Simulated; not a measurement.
**Al2F4H2S2: inputs that go wrong**

3 inputs were typed for Al2F4H2S2. Each is run as it stands; the log then has to tell whether the result can be used.

Computed with an electronic-structure code, Gaussian basis. Level: the settings change from run to run.

### Step 1. The geometry

The structure was relaxed beforehand with PBE0-D4 in a triple-zeta def2 set.

SMILES `[F][Al-]1([F])[SH+][Al-]([F])([F])[SH+]1`, 10 atoms, charge 0, spin multiplicity 1.

Atoms are counted from 1 here; the program's logs count them from 0.

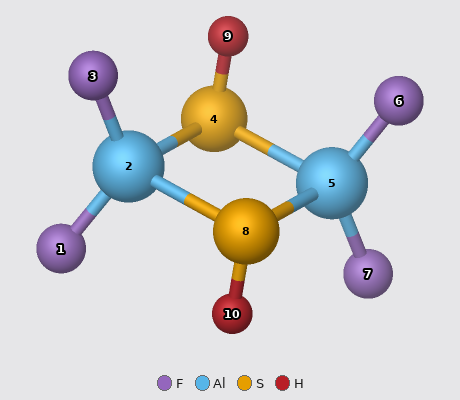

The structure; fluorine purple, aluminium blue, sulfur amber, hydrogen red; atoms are numbered from 1 in the order of the file.

As a file:

```
F     0.7390   -2.6445    0.0011
Al    0.7377   -1.1626    0.7128
F     1.4743   -0.8487    2.1486
S    -1.4620   -0.3935    0.8731
Al   -0.7196    1.1536   -0.7119
F    -0.7153    2.6314    0.0083
F    -1.4594    0.8499   -2.1481
S     1.4780    0.3791   -0.8784
H    -1.1752    0.4226    1.9064
H     1.1857   -0.4386   -1.9089
```

### Step 2. Try 1

The input, in.yaml:

```yaml
crystal:
  periodic: [false, false, false]
  atoms:
    - {symbol: F, position_ang: [0.739050, -2.644479, 0.001101]}
    - {symbol: Al, position_ang: [0.737673, -1.162630, 0.712792]}
    - {symbol: F, position_ang: [1.474262, -0.848698, 2.148594]}
    - {symbol: S, position_ang: [-1.462031, -0.393461, 0.873105]}
    - {symbol: Al, position_ang: [-0.719557, 1.153587, -0.711853]}
    - {symbol: F, position_ang: [-0.715319, 2.631437, 0.008270]}
    - {symbol: F, position_ang: [-1.459435, 0.849884, -2.148065]}
    - {symbol: S, position_ang: [1.477966, 0.379108, -0.878438]}
    - {symbol: H, position_ang: [-1.175224, 0.422563, 1.906400]}
    - {symbol: H, position_ang: [1.185715, -0.438611, -1.908904]}
basis:
  gaussian: {orbitals: cc-pVTZ-rifit}
magnetization: {spin_polarized: true, initial_magnetization: 2}
hamiltonian: {xc: {name: HF}}
output: {forces: true}
```

Run with:

```console
$ dft run in.yaml --threads 4 --pin off --events-out ev --progress --plain --max-ram 11315MiB
```

The program printed:

```text
Functional definition: HF
  name "HF"
  cite "Fock, Z. Phys. 61, 126 (1930) doi:10.1007/BF01340294"
  parent pbe
  exchange = exact_x
  correlation = 0
3838 factors; their error is unknown
the host lacks memory for fits, so the integrals are decomposed
Error: with its mean field the run needs 12.40 GiB of memory, and 11.04 GiB are given
refused for memory
```

Run time: 5.5 s. Hardware: 4 threads of Intel Xeon Platinum 8259CL at 2.50GHz, shared host; peak memory 2.9 GiB.

**Diagnosis.** The program refused the input. The set cc-pVTZ-rifit is made for fitting, not for orbitals. It also asks for charge 0 and multiplicity 3, another species or state than the molecule above. The message speaks of memory, but more memory would only let a meaningless calculation run. Fix: name an orbital basis such as cc-pVTZ, and keep the fitting set for the fitting key, and set charge and spin to those of the species named.

### Step 3. Try 2

The input, in.yaml:

```yaml
crystal:
  periodic: [false, false, false]
  atoms:
    - {symbol: F, position_ang: [0.739050, -2.644479, 0.001101]}
    - {symbol: Al, position_ang: [0.737673, -1.162630, 0.712792]}
    - {symbol: F, position_ang: [1.474262, -0.848698, 2.148594]}
    - {symbol: S, position_ang: [-1.462031, -0.393461, 0.873105]}
    - {symbol: Al, position_ang: [-0.719557, 1.153587, -0.711853]}
    - {symbol: F, position_ang: [-0.715319, 2.631437, 0.008270]}
    - {symbol: F, position_ang: [-1.459435, 0.849884, -2.148065]}
    - {symbol: S, position_ang: [1.477966, 0.379108, -0.878438]}
    - {symbol: H, position_ang: [-1.175224, 0.422563, 1.906400]}
    - {symbol: H, position_ang: [1.185715, -0.438611, -1.908904]}
basis:
  gaussian: {orbitals: STO-3G, point_charges: [{charge: -1.00, position_ang: [5.428, -0.152, 0.035]}]}
total_charge: 1
magnetization: {spin_polarized: true, initial_magnetization: 1}
hamiltonian: {xc: {name: HF}}
correlation: {method: mp2, frozen_orbitals: {F: 9}}
```

The command is unchanged.

The program printed:

```text
Functional definition: HF
  name "HF"
  cite "Fock, Z. Phys. 61, 126 (1930) doi:10.1007/BF01340294"
  parent pbe
  exchange = exact_x
  correlation = 0
Error: "frozen_orbitals" has no count for Al
```

Wall time 0.05 s (4 threads of Intel Xeon Platinum 8259CL at 2.50GHz, shared host).

**Diagnosis.** Refused before any calculation. Frozen orbitals are typed for one element alone, and the program wants a count for each. It also asks for charge 1 and multiplicity 2, another species or state than the molecule above. To mend it, leave frozen_orbitals out, or give every element a count that its core really has, and remove the point charge, and set charge and spin to those of the species named.

### Step 4. Try 3

The input, in.yaml:

```yaml
crystal:
  periodic: [false, false, false]
  atoms:
    - {symbol: F, position_ang: [0.739050, -2.644479, 0.001101]}
    - {symbol: Al, position_ang: [0.737673, -1.162630, 0.712792]}
    - {symbol: F, position_ang: [1.474262, -0.848698, 2.148594]}
    - {symbol: S, position_ang: [-1.462031, -0.393461, 0.873105]}
    - {symbol: Al, position_ang: [-0.719557, 1.153587, -0.711853]}
    - {symbol: F, position_ang: [-0.715319, 2.631437, 0.008270]}
    - {symbol: F, position_ang: [-1.459435, 0.849884, -2.148065]}
    - {symbol: S, position_ang: [1.477966, 0.379108, -0.878438]}
    - {symbol: H, position_ang: [-1.175224, 0.422563, 1.906400]}
    - {symbol: H, position_ang: [1.185715, -0.438611, -1.908904]}
basis:
  gaussian: {orbitals: pcseg-2}
magnetization: {spin_polarized: true, initial_magnetization: 1}
hamiltonian: {xc: {name: BLYP}, dispersion: d3bj}
```

Same command.

The program printed:

```text
Error: a molecule whose nuclei and cores have a total charge of 96 cannot have a net charge of 0 together with 1 unpaired electrons
```

It took 0.05 s on 4 threads of Intel Xeon Platinum 8259CL at 2.50GHz, shared host.

**Diagnosis.** Refused before any calculation. The number of unpaired electrons doesn't fit the electron count. To mend it, make charge and initial_magnetization agree: an even electron count takes an even number of unpaired electrons.

### Step 5. Summary

| try | level | ended | cause | time |
| --- | --- | --- | --- | --- |
| 1 | HF/cc-pVTZ-rifit | refused | the set cc-pVTZ-rifit is made for fitting, not for orbitals | 5.5 s |
| 2 | MP2/STO-3G | refused | frozen orbitals are typed for one element alone, and the program wants a count for each | 0.05 s |
| 3 | BLYP/pcseg-2 | refused | the number of unpaired electrons doesn't fit the electron count | 0.05 s |

3 refused.
